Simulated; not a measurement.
CH8ClNSi: geometry relaxation

CH8ClNSi, computed with RKS PBE0-D4/def2-SVP.

The input holds or restrains some coordinates.

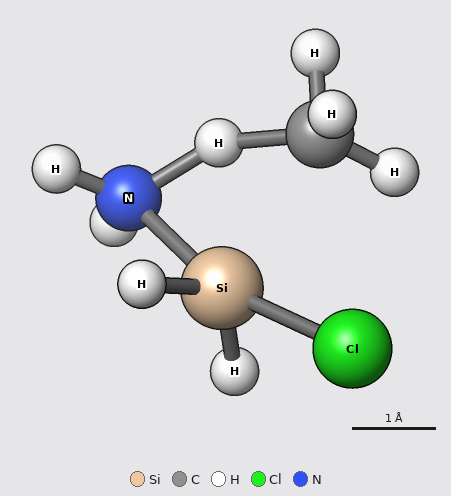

Figure 1. The starting structure (ball-and-stick view, seen at a tilt). Bond lengths as drawn: Cl–Si 2.11 Å, C–H 1.09 to 1.36 Å, H–N 1.01 to 1.31 Å, H–Si 1.46 Å and N–Si 1.93 Å.

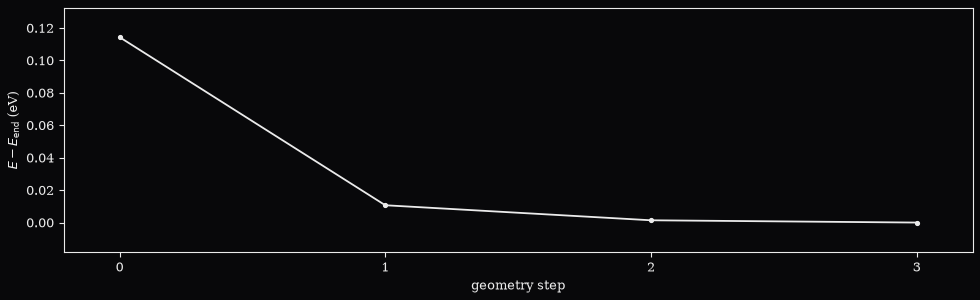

Figure 2. Progress of the restrained relaxation, step by step (the first geometry is step 0 here and step 1 in the log).

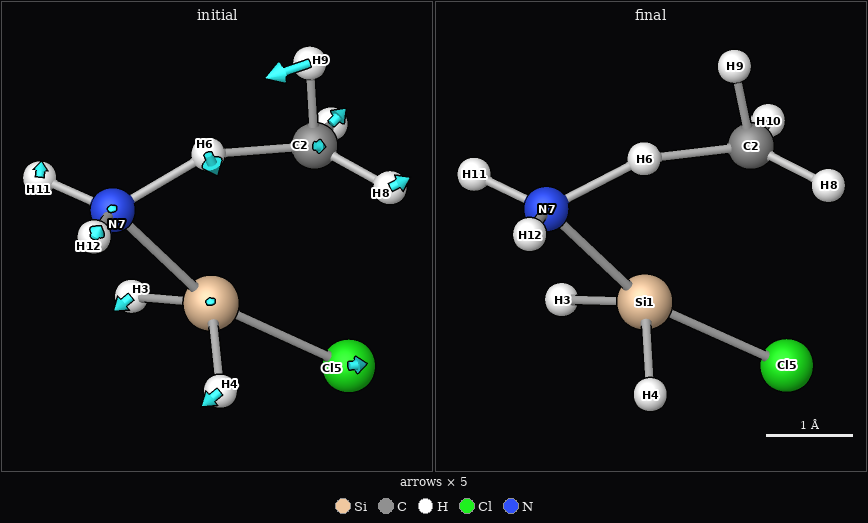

Figure 3. Before (left) and after (right) the restrained relaxation, at one scale (ball-and-stick view, seen at a tilt). The teal arrows give the displacements, magnified 5 times. The energy falls by 0.114 eV in 3 geometry steps. The largest force component left free by the constraints goes from 0.61 to 0.033 eV/Å. H9 moves most after the best rigid fit: 0.12 Å. Largest moves by element: H 0.12 Å, Cl 0.05 Å, C 0.03 Å, N 0.02 Å, Si 0.02 Å. Among the contacts that change: Si1–Cl5 2.108 → 2.163 Å, Si1–H3 1.459 → 1.490 Å, C2–H10 1.085 → 1.099 Å, C2–H9 1.100 → 1.111 Å. Among the angles that change: C2–H6–N7 150.9° → 157.1°, H6–C2–H9 79.9° → 74.5°, H3–Si1–H4 129.0° → 124.3°. (Atoms are counted from 1 in the order of the input.)

The input and output of the run follow.

Input
```yaml
crystal:
  periodic: [false, false, false]
  atoms:
    - {symbol: Si, position_ang: [-0.952600, 0.256200, -0.370500]}
    - {symbol: C, position_ang: [0.525300, -1.099500, 0.601200]}
    - {symbol: H, position_ang: [-0.967500, 0.221300, -1.829200]}
    - {symbol: H, position_ang: [-1.618000, 1.190300, 0.532100]}
    - {symbol: Cl, position_ang: [-2.389700, -1.268600, -0.142300]}
    - {symbol: H, position_ang: [0.924800, 0.136900, 0.200200]}
    - {symbol: N, position_ang: [0.674900, 1.294700, -0.349000]}
    - {symbol: H, position_ang: [-0.035500, -1.293400, 1.509900]}
    - {symbol: H, position_ang: [1.581900, -1.130200, 0.907100]}
    - {symbol: H, position_ang: [0.401800, -1.946600, -0.066100]}
    - {symbol: H, position_ang: [1.129800, 1.517000, -1.225000]}
    - {symbol: H, position_ang: [0.724700, 2.121900, 0.231600]}
basis:
  gaussian: {orbitals: def2-SVP}
hamiltonian: {xc: pbe0, dispersion: d4}
relax: {f_tol: 0.04, max_steps: 150, escape_saddle: false, constraints: [{distance: [0, 6]}, {distance: [1, 5]}, {distance: [0, 1]}, {distance: [5, 6]}]}
```

Command:
```bash
dft run in.yaml --threads 4 --pin off --events-out ev --progress --plain --max-ram 9574MiB
```

Output
```
Functional definition: PBE0
  name "PBE0"
  cite "Adamo & Barone, J. Chem. Phys. 110, 6158 (1999) doi:10.1063/1.478522"
  cite "Perdew, Burke & Ernzerhof, Phys. Rev. Lett. 77, 3865 (1996) doi:10.1103/PhysRevLett.77.3865"
  parent pbe
  parameter a = 0.25
  parameter kappa = 0.804
  parameter beta = 0.06672455060314922
  exchange = (1 - a)*pbe_x(kappa = kappa, mu = beta*pi^2/3) + a*exact_x
  correlation = pbe_c(beta = beta)
1109 factors; integrals over basis functions are off by at most 6.2e-4 eV
mean field evaluation 1: about -23031.1747 eV, gradient 5.6e1 eV
mean field evaluation 2: about -23026.8894 eV, gradient 6.8e1 eV
mean field evaluation 4: about -23037.9542 eV, gradient 2.9e0 eV
mean field evaluation 8: about -23037.9885 eV, gradient 2.0e-2 eV
mean field -23037.98847308 eV, -846.6304606764 hartree, gradient 1.8e-5 eV, S^2 0.000000; 0 other end points of the search recorded, 0 dependent functions left out
the calculation of the forces begins
reference -23037.98849969 eV, -846.6304616543 hartree; 26, 26 occupied and 78, 78 virtual orbitals, 1109 factors
relax step   1: F+E_penalty+E_count = -23038.20097453 eV  Δ(F+E_penalty+E_count) = +0.000e0 eV  max|allowed force component| = 6.062e-1 eV/Å  Δτ_max = 0.0000 Å  (25 SCF iters, accepted)
  distance Si 0 - N 6 held at 1.930725 Å   reaction = -1.1697e-1 eV/Å
  distance C 1 - H 5 held at 1.359811 Å   reaction = -1.0350e0 eV/Å
  distance Si 0 - C 1 held at 2.228522 Å   reaction = +1.2427e0 eV/Å
  distance H 5 - N 6 held at 1.305592 Å   reaction = +4.5368e-1 eV/Å
these checks for a lower state are left out or cut short: starts, cluster_reference, orbital_swaps, neighbouring_geometries, increment
1109 factors; integrals over basis functions are off by at most 6.8e-4 eV
mean field evaluation 16: about -23038.0023 eV, gradient 5.3e0 eV
mean field -23038.09316535 eV, -846.6343080461 hartree, gradient 9.0e-5 eV, S^2 0.000000; 0 other end points of the search recorded, 0 dependent functions left out
the calculation of the forces begins
reference -23038.09319199 eV, -846.6343090251 hartree; 26, 26 occupied and 78, 78 virtual orbitals, 1109 factors
relax step   2: F+E_penalty+E_count = -23038.30465319 eV  Δ(F+E_penalty+E_count) = -1.037e-1 eV  max|allowed force component| = 2.752e-1 eV/Å  Δτ_max = 0.1124 Å  (26 SCF iters, accepted)
  distance Si 0 - N 6 held at 1.930725 Å   reaction = -4.3674e-1 eV/Å
  distance C 1 - H 5 held at 1.359811 Å   reaction = -1.0823e0 eV/Å
  distance Si 0 - C 1 held at 2.228522 Å   reaction = +8.4122e-1 eV/Å
  distance H 5 - N 6 held at 1.305592 Å   reaction = +3.7927e-1 eV/Å
these checks for a lower state are left out or cut short: starts, cluster_reference, orbital_swaps, neighbouring_geometries, increment
1109 factors; integrals over basis functions are off by at most 7.1e-4 eV
mean field -23038.10290744 eV, -846.6346660613 hartree, gradient 7.4e-5 eV, S^2 0.000000; 0 other end points of the search recorded, 0 dependent functions left out
the calculation of the forces begins
reference -23038.10293407 eV, -846.6346670399 hartree; 26, 26 occupied and 78, 78 virtual orbitals, 1109 factors
relax step   3: F+E_penalty+E_count = -23038.31393212 eV  Δ(F+E_penalty+E_count) = -9.279e-3 eV  max|allowed force component| = 9.789e-2 eV/Å  Δτ_max = 0.0278 Å  (26 SCF iters, accepted)
  distance Si 0 - N 6 held at 1.930725 Å   reaction = -5.1772e-1 eV/Å
  distance C 1 - H 5 held at 1.359811 Å   reaction = -1.0611e0 eV/Å
  distance Si 0 - C 1 held at 2.228522 Å   reaction = +8.5255e-1 eV/Å
  distance H 5 - N 6 held at 1.305592 Å   reaction = +4.6402e-1 eV/Å
these checks for a lower state are left out or cut short: starts, cluster_reference, orbital_swaps, neighbouring_geometries, increment
1109 factors; integrals over basis functions are off by at most 7.1e-4 eV
mean field -23038.10419732 eV, -846.6347134637 hartree, gradient 2.3e-5 eV, S^2 0.000000; 0 other end points of the search recorded, 0 dependent functions left out
the calculation of the forces begins
reference -23038.10422393 eV, -846.6347144416 hartree; 26, 26 occupied and 78, 78 virtual orbitals, 1109 factors
relax step   4: F+E_penalty+E_count = -23038.31533472 eV  Δ(F+E_penalty+E_count) = -1.403e-3 eV  max|allowed force component| = 3.322e-2 eV/Å  Δτ_max = 0.0123 Å  (24 SCF iters, accepted)
  distance Si 0 - N 6 held at 1.930725 Å   reaction = -5.1507e-1 eV/Å
  distance C 1 - H 5 held at 1.359811 Å   reaction = -1.0450e0 eV/Å
  distance Si 0 - C 1 held at 2.228522 Å   reaction = +9.1701e-1 eV/Å
  distance H 5 - N 6 held at 1.305592 Å   reaction = +5.0709e-1 eV/Å
1109 factors; integrals over basis functions are off by at most 7.1e-4 eV
mean field evaluation 32: about -23038.0942 eV, gradient 7.3e-2 eV
mean field -23038.10419732 eV, -846.6347134637 hartree, gradient 2.3e-5 eV, S^2 0.000000; 1 other end points of the search recorded, 0 dependent functions left out
the calculation of the forces begins
reference -23038.10422393 eV, -846.6347144416 hartree; 26, 26 occupied and 78, 78 virtual orbitals, 1109 factors
Total energy: -23038.31536133 eV, -846.6424735979 hartree
Atom 0 at    -0.935613     0.259082    -0.366672 Å, force     0.173851    -0.824123     0.389073 eV/Å
Atom 1 at     0.510594    -1.128061     0.608332 Å, force    -0.868103    -0.381099    -0.083277 eV/Å
Atom 2 at    -0.989317     0.269044    -1.855440 Å, force    -0.006050    -0.002627     0.010071 eV/Å
Atom 3 at    -1.640672     1.240564     0.504438 Å, force    -0.001662    -0.009080    -0.007826 eV/Å
Atom 4 at    -2.401587    -1.313263    -0.125259 Å, force     0.020183     0.008050     0.002840 eV/Å
Atom 5 at     0.858151     0.118092     0.189532 Å, force     0.188965     1.422732    -0.536310 eV/Å
Atom 6 at     0.691902     1.297556    -0.345069 Å, force     0.517587    -0.166733     0.212780 eV/Å
Atom 7 at    -0.023382    -1.335790     1.546312 Å, force     0.009657     0.003038    -0.009919 eV/Å
Atom 8 at     1.586248    -1.019246     0.862747 Å, force    -0.010895     0.000315    -0.003231 eV/Å
Atom 9 at     0.422675    -1.998982    -0.056376 Å, force     0.004588     0.010879     0.007746 eV/Å
Atom 10 at     1.167002     1.496983    -1.224606 Å, force    -0.012356    -0.033221     0.002445 eV/Å
Atom 11 at     0.753898     2.114021     0.262060 Å, force    -0.015765    -0.028132     0.015608 eV/Å
Dipole moment:     0.862872     0.568949     0.004287 e Å
```

Trajectory as extended XYZ (Å, eV, eV/Å), 4 frames, from step=1 to step=4
```
12
Properties=species:S:1:pos:R:3:forces:R:3 step=1 energy=-23038.20097
Si   -0.9526    0.2562   -0.3705    1.2509  -0.7549   0.6662
C     0.5253   -1.0995    0.6012   -0.8782  -0.4025  -0.0850
H    -0.9675    0.2213   -1.8292   -0.0558   0.1265  -0.6062
H    -1.6180    1.1903    0.5321   -0.2913   0.4798   0.2538
Cl   -2.3897   -1.2686   -0.1423   -0.4610  -0.5819   0.1124
H     0.9248    0.1369    0.2002   -0.2609   1.2780  -0.6010
N     0.6749    1.2947   -0.3490    0.6237  -0.1372   0.2343
H    -0.0355   -1.2934    1.5099   -0.2928  -0.1315   0.4366
H     1.5819   -1.1302    0.9071    0.3388   0.3192  -0.0381
H     0.4018   -1.9466   -0.0661   -0.0846  -0.4358  -0.3018
H     1.1298    1.5170   -1.2250    0.1539  -0.0261  -0.3898
H     0.7247    2.1219    0.2316   -0.0428   0.2665   0.3188
12
Properties=species:S:1:pos:R:3:forces:R:3 step=2 energy=-23038.30465
Si   -0.9429    0.2613   -0.3696    0.4016  -0.8003   0.4440
C     0.4993   -1.1297    0.6059   -0.5413  -0.4627   0.0385
H    -0.9708    0.2764   -1.8514   -0.0842  -0.0264  -0.1328
H    -1.6207    1.2461    0.5067   -0.1369   0.0514   0.0581
Cl   -2.3847   -1.3081   -0.1235   -0.1814  -0.0963  -0.0095
H     0.8411    0.1173    0.1851    0.2731   1.3772  -0.4957
N     0.6851    1.2990   -0.3477    0.5715  -0.0416   0.1778
H    -0.0179   -1.3534    1.5500   -0.0535   0.0844  -0.0226
H     1.5801   -1.0263    0.8642   -0.1470   0.0478  -0.0601
H     0.4262   -2.0139   -0.0437   -0.0424   0.0714  -0.0653
H     1.1578    1.5090   -1.2267   -0.0191  -0.1178  -0.0041
H     0.7472    2.1224    0.2509   -0.0404  -0.0869   0.0718
12
Properties=species:S:1:pos:R:3:forces:R:3 step=3 energy=-23038.31393
Si   -0.9342    0.2586   -0.3662    0.1417  -0.7788   0.3636
C     0.5124   -1.1281    0.6089   -0.8138  -0.4294  -0.0499
H    -0.9952    0.2642   -1.8547    0.0315   0.0192   0.0067
H    -1.6461    1.2351    0.5050    0.0336   0.0155  -0.0043
Cl   -2.4059   -1.3032   -0.1309   -0.0020  -0.0663   0.0272
H     0.8566    0.1186    0.1889    0.2164   1.4058  -0.5214
N     0.6924    1.2985   -0.3453    0.5262  -0.1213   0.1959
H    -0.0211   -1.3385    1.5481    0.0241   0.0237  -0.0436
H     1.5907   -1.0209    0.8646   -0.0979   0.0027  -0.0285
H     0.4247   -2.0018   -0.0543    0.0066   0.0515   0.0217
H     1.1691    1.5008   -1.2241   -0.0318  -0.0629   0.0115
H     0.7566    2.1169    0.2601   -0.0345  -0.0595   0.0211
12
Properties=species:S:1:pos:R:3:forces:R:3 step=4 energy=-23038.31533
Si   -0.9356    0.2591   -0.3667    0.1739  -0.8241   0.3891
C     0.5106   -1.1281    0.6083   -0.8681  -0.3811  -0.0833
H    -0.9893    0.2690   -1.8554   -0.0060  -0.0026   0.0101
H    -1.6407    1.2406    0.5044   -0.0017  -0.0091  -0.0078
Cl   -2.4016   -1.3133   -0.1253    0.0202   0.0080   0.0028
H     0.8582    0.1181    0.1895    0.1890   1.4227  -0.5363
N     0.6919    1.2976   -0.3451    0.5176  -0.1667   0.2128
H    -0.0234   -1.3358    1.5463    0.0097   0.0030  -0.0099
H     1.5862   -1.0192    0.8627   -0.0109   0.0003  -0.0032
H     0.4227   -1.9990   -0.0564    0.0046   0.0109   0.0077
H     1.1670    1.4970   -1.2246   -0.0124  -0.0332   0.0024
H     0.7539    2.1140    0.2621   -0.0158  -0.0281   0.0156
```

Key numbers

| quantity | value |
| --- | --- |
| outcome | converged under the restraints of the input |
| total energy | −23038.3154 eV |
| mean-field energy | −23038.1042 eV |
| dispersion energy | −0.2111 eV |
| SCF solution under orbital rotations | stable |
| largest force (length of the vector) at the end, held atoms and coordinates included | 1.532 eV/Å |
| dipole moment | 4.96 D |
| hardware | 4 threads of Arm Neoverse V2, 23 GiB of memory available, shared host |
| wall time | 6.5 s (CPU time 23 s) |
| peak memory | 0.23 GiB |
